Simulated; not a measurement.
# Atomic motion in the optical modes of EuF₂

EuF₂ (space group Fm3̄m, No. 225). The arrows show how the atoms move in two of the vibrations at the zone centre; half a period later all arrows turn round. Modes computed with PBEsol+U by linear response (a plane-wave cutoff of 420 eV and 8 × 8 × 8 k-points), at the computed lattice constants.

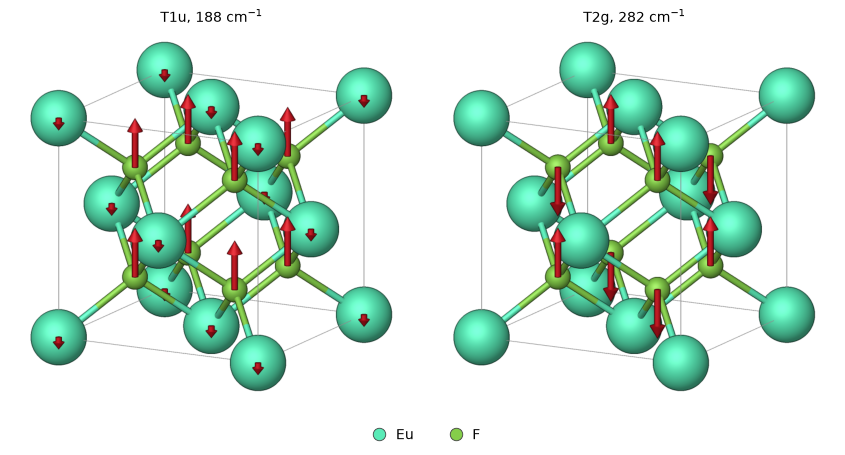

- The T1u mode at 188 cm⁻¹ is threefold, so the motion can also point elsewhere; in it F has 80 % of the kinetic energy.
- The T2g mode at 282 cm⁻¹ is threefold, so the motion can also point elsewhere; in it only F atoms move.

The run is spin-polarised and ferromagnetic; other magnetic orders weren't compared here.

The run (DFPT phonons, PBEsol+U, spin-polarised, EuF2, 3 atoms, k-mesh 8×8×8, cutoff 420 eV) took 24 s on 8 threads of AMD EPYC (Zen 3), shared host.
